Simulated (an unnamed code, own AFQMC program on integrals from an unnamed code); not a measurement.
**CrSi+ (doublet): AFQMC on the coupled-cluster ladder, def2-TZVP**

Aim: compute CrSi+ (doublet) with auxiliary-field quantum Monte Carlo on the same integrals as coupled cluster, and set the energies side by side.

Program: unnamed code, Gaussian basis, and an in-house AFQMC program on its integrals; all values are calculated. Level of theory: def2-TZVP, frozen cores. These are calculated values, not measurements.

To be run: CCSD(T) on UHF; PBE (unrestricted); r2SCAN (unrestricted); CCSD(T) on UHF; PBE0 (unrestricted); B3LYP (unrestricted); wB97M-V (unrestricted); B2PLYP (unrestricted); Phaseless AFQMC, CISD trial on UHF; Phaseless AFQMC, single-determinant trial on UHF; Free-projection AFQMC, CISD trial on UHF; CCSD(T) on ROHF; Phaseless AFQMC, single-determinant trial on ROHF.

3 further runs of the same task are left out: 1 for a known fault of the program, 2 that didn't finish.

### Step 1. The system

The geometry is a PBE0/def2-TZVP stationary point (not a proven minimum).

2 atoms, charge 1, spin multiplicity 2.

Atoms are counted from 1 here; the program's logs count them from 0.

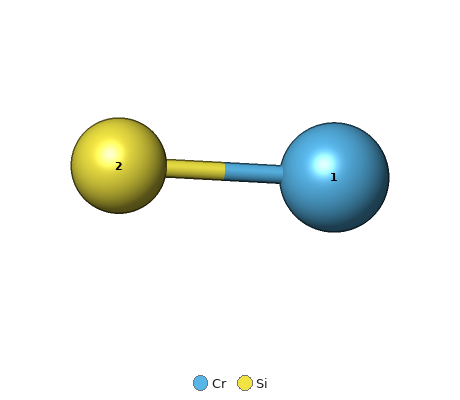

The geometry (chromium blue, silicon yellow); atoms are numbered from 1 in the order of the file.

### Step 2. CCSD(T) on UHF

Input file in.yaml:

```yaml
crystal:
  periodic: [false, false, false]
  atoms:
    - {symbol: Cr, position_ang: [0.000000, 0.000000, 0.000000]}
    - {symbol: Si, position_ang: [0.000000, 0.000000, 2.316000]}
basis:
  gaussian: {orbitals: def2-TZVP}
total_charge: 1
magnetization: {spin_polarized: true, initial_magnetization: 1}
correlation: {method: ccsd_t, electrons: outside_noble_gas, hamiltonian_folder: ham}
```

Launch:

```sh
$ dft run in.yaml --threads 1 --pin off --events-out ev --progress --plain --max-ram 16896MiB --backend cuda --devices 0, --max-vram 18GiB
```

Output, shortened:

```text
Functional definition: HF
  name "HF"
  cite "Fock, Z. Phys. 61, 126 (1930) doi:10.1007/BF01340294"
  parent pbe
[...]
643 factors; integrals over basis functions are off by at most 7.2e-4 eV
[...]
mean field -36243.65344579 eV, -1331.9296973023 hartree, gradient 2.4e-6 eV, S^2 3.622821; 29 other end points of the search recorded, 0 dependent functions left out
determinant -36243.65344579 eV, -1331.9296973023 hartree, with singles and doubles -36247.85994195 eV, -1332.0842831847 hartree
determinant -36243.43603369 eV, -1331.9217075549 hartree, with singles and doubles -36247.83067735 eV, -1332.0832077307 hartree
determinant -36243.39207049 eV, -1331.9200919371 hartree, with singles and doubles -36247.68973231 eV, -1332.0780280960 hartree
determinant -36242.24684580 eV, -1331.8780057060 hartree, with singles and doubles -36247.04923345 eV, -1332.0544901970 hartree
determinant -36242.19306036 eV, -1331.8760291275 hartree, with singles and doubles -36247.32053151 eV, -1332.0644602167 hartree
determinant -36242.00819646 eV, -1331.8692355044 hartree, with singles and doubles -36246.38343755 eV, -1332.0300226489 hartree
determinant -36242.00723597 eV, -1331.8692002071 hartree, with singles and doubles -36246.39111156 eV, -1332.0303046634 hartree
determinant -36241.89226546 eV, -1331.8649751186 hartree, with singles and doubles -36246.24236595 eV, -1332.0248383630 hartree
[...]
determinant -36242.00819646 eV, -1331.8692355044 hartree, with singles and doubles -36246.51495220 eV, -1332.0348557229 hartree
determinant -36242.00723597 eV, -1331.8692002071 hartree, with singles and doubles -36246.50617271 eV, -1332.0345330829 hartree
determinant -36241.89226546 eV, -1331.8649751186 hartree, with singles and doubles -36246.36077994 eV, -1332.0291899969 hartree
determinant -36241.87484710 eV, -1331.8643350057 hartree, with singles and doubles -36246.88007803 eV, -1332.0482738500 hartree
determinant -36241.72519557 eV, -1331.8588354134 hartree, with singles and doubles -36246.62351350 eV, -1332.0388452773 hartree
determinant -36241.62440339 eV, -1331.8551313692 hartree, with singles and doubles -36246.84635009 eV, -1332.0470343710 hartree
determinant -36241.37308002 eV, -1331.8458954059 hartree, with singles and doubles -36246.23828701 eV, -1332.0246884647 hartree
determinant -36240.20754286 eV, -1331.8030627053 hartree, with singles and doubles -36245.47200424 eV, -1331.9965280926 hartree
[...]
14 core orbitals not correlated: weight in the atoms' cores, before any rotation towards them, 0.999 or more for the frozen orbitals, at most 0.000 for the correlated occupied ones
reference -36241.44455183 eV, -1331.8485219463 hartree; 5, 4 occupied and 63, 64 virtual orbitals, 643 factors
second order -4.23035242 eV of doubles, -0.00000000 eV of singles
cycle   1  -6.67092311 eV  change   -5.1e-6 eV  update   1.1e-5
perturbative correction -0.99768745 eV, -0.0366643377 hartree
WARN: the results are in doubt because among natural orbitals the method converges to other amplitudes
Total energy: -36249.11316240 eV, -1332.1303381867 hartree
In doubt: among natural orbitals the method converges to other amplitudes
```

Run time: 37 s. Hardware: 1 × NVIDIA H100 80GB HBM3 with 1 thread of AMD EPYC 7R13 (Zen 3), shared host; peak host memory 1.6 GiB.

From the report: ⟨S²⟩ of the determinant 3.065 (pure doublet: 0.75); correlation -7.6686 eV; T1 0.278; largest double amplitude 0.18. The determinant is far from a pure spin state, so its energy mixes those of several spin states (harmless only where they are near-degenerate, as at dissociation). Mind the lines of doubt at the end of the log.

This run also writes the integrals to the folder ham.

### Step 3. PBE (unrestricted)

Edit in.yaml of step 2 so:

```diff
@@ -9,2 +9,3 @@
 magnetization: {spin_polarized: true, initial_magnetization: 1}
-correlation: {method: ccsd_t, electrons: outside_noble_gas, hamiltonian_folder: ham}
+hamiltonian: {xc: {name: PBE}}
+output: {orbitals: {seedname: orbitals}}
```

Launch:

```sh
$ dft run in.yaml --threads 1 --pin off --events-out ev --progress --plain --max-ram 5632MiB --backend cpu
```

Output, shortened:

```text
Functional definition: PBE
  name "PBE"
  cite "Perdew, Burke & Ernzerhof, Phys. Rev. Lett. 77, 3865 (1996) doi:10.1103/PhysRevLett.77.3865"
  parent pbe
[...]
681 factors; their error is unknown
[...]
mean field -36277.92258549 eV, -1333.1890649576 hartree, gradient 6.9e-6 eV, S^2 2.792734; 30 other end points of the search recorded, 0 dependent functions left out
reference -36277.92262408 eV, -1333.1890663757 hartree; 19, 18 occupied and 63, 64 virtual orbitals, 681 factors
Total energy: -36277.92262408 eV, -1333.1890663757 hartree
```

Wall time 48 s (1 thread of AMD EPYC 7R13 (Zen 3), shared host); peak memory 1.6 GiB.

From the report: ⟨S²⟩ of the determinant 2.793 (pure doublet: 0.75). The determinant is far from a pure spin state, so its energy mixes those of several spin states (harmless only where they are near-degenerate, as at dissociation).

### Step 4. r2SCAN (unrestricted)

Edit in.yaml of step 3 so:

```diff
@@ -9,3 +9,2 @@
 magnetization: {spin_polarized: true, initial_magnetization: 1}
-hamiltonian: {xc: {name: PBE}}
-output: {orbitals: {seedname: orbitals}}
+hamiltonian: {xc: {name: r2SCAN}}
```

The command is unchanged.

Output, shortened:

```text
Functional definition: r2SCAN
  name "r2SCAN"
  cite "Furness, Kaplan, Ning, Perdew & Sun, J. Phys. Chem. Lett. 11, 8208 (2020) doi:10.1021/acs.jpclett.0c02405"
  cite "Furness, Kaplan, Ning, Perdew & Sun, J. Phys. Chem. Lett. 11, 9248 (2020) doi:10.1021/acs.jpclett.0c03077"
  parent r2scan
[...]
681 factors; their error is unknown
[...]
mean field -36286.55663177 eV, -1333.5063603061 hartree, gradient 4.0e-6 eV, S^2 3.165518; 22 other end points of the search recorded, 0 dependent functions left out
reference -36286.55664604 eV, -1333.5063608305 hartree; 19, 18 occupied and 63, 64 virtual orbitals, 681 factors
Total energy: -36286.55664604 eV, -1333.5063608305 hartree
```

It took 75 s on 1 thread of AMD EPYC 7R13 (Zen 3), shared host; peak memory 1.6 GiB.

From the report: ⟨S²⟩ of the determinant 3.166 (pure doublet: 0.75). The determinant is far from a pure spin state, so its energy mixes those of several spin states (harmless only where they are near-degenerate, as at dissociation).

### Step 5. CCSD(T) on UHF

Edit in.yaml of step 4 so:

```diff
@@ -6,5 +6,5 @@
 basis:
-  gaussian: {orbitals: def2-TZVP}
+  gaussian: {orbitals: def2-TZVPP}
 total_charge: 1
 magnetization: {spin_polarized: true, initial_magnetization: 1}
-hamiltonian: {xc: {name: r2SCAN}}
+correlation: {method: ccsd_t, electrons: outside_noble_gas}
```

Launch:

```sh
$ dft run in.yaml --threads 1 --pin off --events-out ev --progress --plain --max-ram 16896MiB --backend cuda --devices 0, --max-vram 18GiB
```

Output, shortened:

```text
Functional definition: HF
  name "HF"
  cite "Fock, Z. Phys. 61, 126 (1930) doi:10.1007/BF01340294"
  parent pbe
[...]
704 factors; integrals over basis functions are off by at most 1.3e-3 eV
[...]
mean field -36243.71673554 eV, -1331.9320231576 hartree, gradient 3.2e-6 eV, S^2 3.622703; 24 other end points of the search recorded, 0 dependent functions left out
determinant -36243.71673554 eV, -1331.9320231576 hartree, with singles and doubles -36248.28990032 eV, -1332.1000838635 hartree
determinant -36243.50683249 eV, -1331.9243093626 hartree, with singles and doubles -36248.27279354 eV, -1332.0994552007 hartree
determinant -36243.45943043 eV, -1331.9225673693 hartree, with singles and doubles -36248.12410562 eV, -1332.0939910207 hartree
determinant -36242.30670599 eV, -1331.8802055273 hartree, with singles and doubles -36247.42747221 eV, -1332.0683902151 hartree
[...]
determinant -36241.65801473 eV, -1331.8563665632 hartree, with singles and doubles -36248.27109538 eV, -1332.0993927945 hartree
determinant -36241.65784698 eV, -1331.8563603985 hartree, with singles and doubles -36248.29883283 eV, -1332.1004121271 hartree
14 core orbitals not correlated: weight in the atoms' cores, before any rotation towards them, 0.999 or more for the frozen orbitals, at most 0.000 for the correlated occupied ones
reference -36242.20201994 eV, -1331.8763583861 hartree; 5, 4 occupied and 87, 88 virtual orbitals, 704 factors
second order -4.58552405 eV of doubles, -0.00000000 eV of singles
cycle   1  -6.28973083 eV  change    3.5e-6 eV  update   1.0e-3
[...]
cycle  10  -6.28973047 eV  change    1.5e-6 eV  update   1.0e-5
perturbative correction -1.06153676 eV, -0.0390107564 hartree
WARN: the results are in doubt because among natural orbitals the method converges to other amplitudes
Total energy: -36249.55328717 eV, -1332.1465124739 hartree
In doubt: among natural orbitals the method converges to other amplitudes
```

It took 27 s on 1 × NVIDIA H100 80GB HBM3 with 1 thread of AMD EPYC 7R13 (Zen 3), shared host; peak host memory 1.6 GiB.

From the report: ⟨S²⟩ of the determinant 3.623 (pure doublet: 0.75); correlation -7.3513 eV; T1 0.063; largest double amplitude 0.25. The determinant is far from a pure spin state, so its energy mixes those of several spin states (harmless only where they are near-degenerate, as at dissociation). The program marks this result as in doubt; its last lines say why.

### Step 6. PBE0 (unrestricted)

Input file in.yaml:

```yaml
crystal:
  periodic: [false, false, false]
  atoms:
    - {symbol: Cr, position_ang: [0.000000, 0.000000, 0.000000]}
    - {symbol: Si, position_ang: [0.000000, 0.000000, 2.316000]}
basis:
  gaussian: {orbitals: def2-TZVP}
total_charge: 1
magnetization: {spin_polarized: true, initial_magnetization: 1}
hamiltonian: {xc: {name: PBE0}}
output: {orbitals: {seedname: orbitals}}
```

Launch:

```sh
$ dft run in.yaml --threads 1 --pin off --events-out ev --progress --plain --max-ram 5632MiB --backend cpu
```

Output, shortened:

```text
Functional definition: PBE0
  name "PBE0"
  cite "Adamo & Barone, J. Chem. Phys. 110, 6158 (1999) doi:10.1063/1.478522"
  cite "Perdew, Burke & Ernzerhof, Phys. Rev. Lett. 77, 3865 (1996) doi:10.1103/PhysRevLett.77.3865"
  parent pbe
[...]
757 factors; their error is unknown
[...]
mean field -36278.89547784 eV, -1333.2248180922 hartree, gradient 9.2e-7 eV, S^2 3.351985; 14 other end points of the search recorded, 0 dependent functions left out
reference -36278.89550611 eV, -1333.2248191310 hartree; 19, 18 occupied and 63, 64 virtual orbitals, 757 factors
Total energy: -36278.89550611 eV, -1333.2248191310 hartree
```

It took 42 s on 1 thread of AMD EPYC 7R13 (Zen 3), shared host; peak memory 1.6 GiB.

From the report: ⟨S²⟩ of the determinant 3.352 (pure doublet: 0.75). The determinant is far from a pure spin state, so its energy mixes those of several spin states (harmless only where they are near-degenerate, as at dissociation).

### Step 7. B3LYP (unrestricted)

Edit in.yaml of step 6 so:

```diff
@@ -9,3 +9,2 @@
 magnetization: {spin_polarized: true, initial_magnetization: 1}
-hamiltonian: {xc: {name: PBE0}}
-output: {orbitals: {seedname: orbitals}}
+hamiltonian: {xc: {name: B3LYP}}
```

Same command.

Output, shortened:

```text
Functional definition: B3LYP
  name "B3LYP"
  cite "Stephens, Devlin, Chabalowski & Frisch, J. Phys. Chem. 98, 11623 (1994) doi:10.1021/j100096a001"
  cite "Becke, Phys. Rev. A 38, 3098 (1988) doi:10.1103/PhysRevA.38.3098"
  cite "Lee, Yang & Parr, Phys. Rev. B 37, 785 (1988) doi:10.1103/PhysRevB.37.785"
  cite "Vosko, Wilk & Nusair, Can. J. Phys. 58, 1200 (1980) doi:10.1139/p80-159"
[...]
747 factors; their error is unknown
[...]
mean field -36289.04882660 eV, -1333.5979467767 hartree, gradient 6.4e-6 eV, S^2 3.234962; 16 other end points of the search recorded, 0 dependent functions left out
reference -36289.04902172 eV, -1333.5979539472 hartree; 19, 18 occupied and 63, 64 virtual orbitals, 747 factors
Total energy: -36289.04902172 eV, -1333.5979539472 hartree
```

Run time: 54 s. Hardware: 1 thread of AMD EPYC 7R13 (Zen 3), shared host; peak memory 1.7 GiB.

From the report: ⟨S²⟩ of the determinant 3.235 (pure doublet: 0.75). The determinant is far from a pure spin state, so its energy mixes those of several spin states (harmless only where they are near-degenerate, as at dissociation).

### Step 8. wB97M-V (unrestricted)

Edit in.yaml of step 7 so:

```diff
@@ -9,2 +9,3 @@
 magnetization: {spin_polarized: true, initial_magnetization: 1}
-hamiltonian: {xc: {name: B3LYP}}
+hamiltonian: {xc: {name: wB97M-V}}
+output: {orbitals: {seedname: orbitals}}
```

Same command.

Output, shortened:

```text
Functional definition: wB97M-V
  name "wB97M-V"
  cite "Mardirossian & Head-Gordon, J. Chem. Phys. 144, 214110 (2016) doi:10.1063/1.4952647"
  cite "Becke, J. Chem. Phys. 107, 8554 (1997) doi:10.1063/1.475007"
  cite "Vydrov & Van Voorhis, J. Chem. Phys. 133, 244103 (2010) doi:10.1063/1.3521275"
  # Of w^i u^j: cxij and so on, Table III.
[...]
  gx(w, u) = 1 - cx + cx01*u + cx10*w
  gss(w, u) = css00 + css04*u^4 + css10*w + css20*w^2 + css43*w^4*u^3
  gos(w, u) = cos00 + cos10*w + (cos20 + cos21*u)*w^2 + (cos60 + cos61*u)*w^6
[...]
      + integral(e_c_pw_mod_opposite_spin*gos(b97_w_opposite, b97_u_opposite)) + vv10(b, c)
711 factors; their error is unknown
146 factors; integrals over basis functions are off by at most 2.1e-4 eV
[...]
mean field -36285.41146898 eV, -1333.4642763496 hartree, gradient 3.7e-6 eV, S^2 3.368959; 15 other end points of the search recorded, 0 dependent functions left out
reference -36285.41150826 eV, -1333.4642777932 hartree; 19, 18 occupied and 63, 64 virtual orbitals, 711 factors
Total energy: -36285.41150826 eV, -1333.4642777932 hartree
```

It took 4.6 min on 1 thread of AMD EPYC 7R13 (Zen 3), shared host; peak memory 1.7 GiB.

From the report: ⟨S²⟩ of the determinant 3.369 (pure doublet: 0.75). The determinant is far from a pure spin state, so its energy mixes those of several spin states (harmless only where they are near-degenerate, as at dissociation).

### Step 9. B2PLYP (unrestricted)

Edit in.yaml of step 8 so:

```diff
@@ -9,3 +9,3 @@
 magnetization: {spin_polarized: true, initial_magnetization: 1}
-hamiltonian: {xc: {name: wB97M-V}}
-output: {orbitals: {seedname: orbitals}}
+hamiltonian: {xc: {name: B2PLYP}}
+correlation: {electrons: outside_noble_gas}
```

Launched as before.

Output, shortened:

```text
Functional definition: B2PLYP
  name "B2PLYP"
  cite "Grimme, J. Chem. Phys. 124, 034108 (2006) doi:10.1063/1.2148954"
  cite "Becke, Phys. Rev. A 38, 3098 (1988) doi:10.1103/PhysRevA.38.3098"
  cite "Lee, Yang & Parr, Phys. Rev. B 37, 785 (1988) doi:10.1103/PhysRevB.37.785"
[...]
643 factors; integrals over basis functions are off by at most 7.2e-4 eV
[...]
mean field -36275.47687099 eV, -1333.0991866077 hartree, gradient 1.0e-6 eV, S^2 3.531035; 18 other end points of the search recorded, 0 dependent functions left out
14 core orbitals not correlated: weight in the atoms' cores, before any rotation towards them, 1.000 or more for the frozen orbitals, at most 0.000 for the correlated occupied ones
reference -36275.47699443 eV, -1333.0991911438 hartree; 5, 4 occupied and 63, 64 virtual orbitals, 643 factors
second order -5.89017014 eV of doubles, -0.00000000 eV of singles
Total energy: -36277.06734037 eV, -1333.1576352790 hartree
```

Run time: 71 s. Hardware: 1 thread of AMD EPYC 7R13 (Zen 3), shared host; peak memory 1.7 GiB.

From the report: ⟨S²⟩ of the determinant 3.531 (pure doublet: 0.75). The determinant is far from a pure spin state, so its energy mixes those of several spin states (harmless only where they are near-degenerate, as at dissociation).

### Step 10. Phaseless AFQMC, CISD trial on UHF

It reads the integrals that the CCSD(T) run on this determinant wrote.

Launch:

```sh
$ afqmc ham --method phaseless --trial cisd --walkers 3500 --populations 20 --least-time 60 --time-step 0.005 --steps-per-block 50 --equilibration-blocks 40 --max-blocks 4000 --target-error 0.00018 --factor-cut 1e-05 --start spin_pure --seed 6419 --release-times 0.24,0.6,1.2,2,3,4.2 --release-step 0.04 --release-every 3 --taylor-order 6
```

Output:

```text
orbitals 68  electrons 5 4  factors 535 of 643
reference energy -1331.84852195 Eh
CCSD correlation -0.24515256 Eh in 39 cycles, weight of the determinant in the CISD state 0.2871
energy of the start -1332.094479 Eh
 block  time / (1/Eh)  mean weight  energy / Eh
     1     0.250  0.9991  -1332.081380
     2     0.500  1.0000  -1332.078437
     3     0.750  1.0002  -1332.078310
     4     1.000  1.0003  -1332.078990
     5     1.250  0.9998  -1332.079831
     6     1.500  0.9994  -1332.080800
     7     1.750  1.0000  -1332.081544
     8     2.000  1.0000  -1332.082746
     9     2.250  0.9998  -1332.083764
    10     2.500  0.9997  -1332.084159
    11     2.750  0.9998  -1332.085192
    16     4.000  1.0001  -1332.087991
    21     5.250  0.9997  -1332.090115
    26     6.500  0.9998  -1332.088070
    31     7.750  0.9997  -1332.088187
    36     9.000  1.0002  -1332.090896
    41    10.250  1.0002  -1332.086806
    46    11.500  0.9998  -1332.083846
    51    12.750  1.0003  -1332.087635
    56    14.000  1.0000  -1332.084533
    61    15.250  1.0001  -1332.080213
    66    16.500  1.0002  -1332.084367
    71    17.750  1.0000  -1332.082909
    76    19.000  0.9995  -1332.082159
    81    20.250  1.0004  -1332.085924
    86    21.500  1.0002  -1332.078290
    91    22.750  1.0003  -1332.081674
    96    24.000  0.9990  -1332.080667
   101    25.250  1.0000  -1332.081412
   106    26.500  1.0001  -1332.080748
   111    27.750  1.0006  -1332.080794
   116    29.000  1.0000  -1332.080881
   121    30.250  1.0000  -1332.084084
   126    31.500  1.0001  -1332.080314
   131    32.750  0.9997  -1332.083461
   136    34.000  0.9997  -1332.083523
   141    35.250  1.0001  -1332.082801
   146    36.500  0.9997  -1332.084325
   151    37.750  1.0003  -1332.078294
   156    39.000  0.9999  -1332.083316
   161    40.250  1.0002  -1332.082721
   166    41.500  0.9997  -1332.079299
   171    42.750  0.9993  -1332.082879
   176    44.000  1.0005  -1332.084070
   181    45.250  1.0004  -1332.083860
   186    46.500  0.9997  -1332.084264
   191    47.750  1.0005  -1332.086968
   196    49.000  1.0002  -1332.085817
   201    50.250  1.0004  -1332.081876
   206    51.500  0.9998  -1332.085801
   211    52.750  1.0006  -1332.078321
error from the spread of 20 populations
released: time / (1/Eh)  energy / Eh  error  mean overlap
  0.24  -1331.962835  0.175941  0.9995
  0.60  -1332.088489  0.000504  0.9989
  1.20  -1332.091264  0.000806  0.9980
  2.00  -1332.092711  0.001924  0.9979
  3.00  -1332.097475  0.001532  1.0035
  4.20  -1332.099593  0.005396  1.0200
energy -1332.083177 +/- 0.000432 Eh
```

Hardware: 1 × NVIDIA H100 80GB HBM3 with 2 threads of AMD EPYC 7R13 (Zen 3), shared host.

Energy -36247.8298 ± 0.0118 eV. Caveats: constraint bias not in the error; error above the target; other amplitudes.

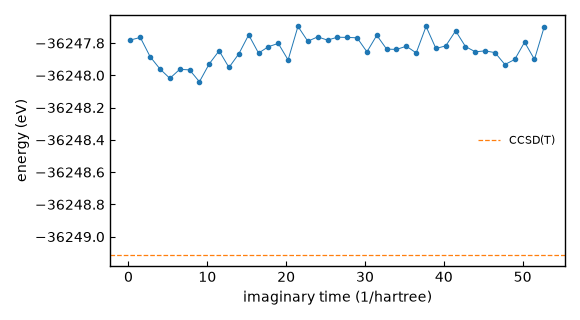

Block energies along the walk.

[end of part 1 of 2]
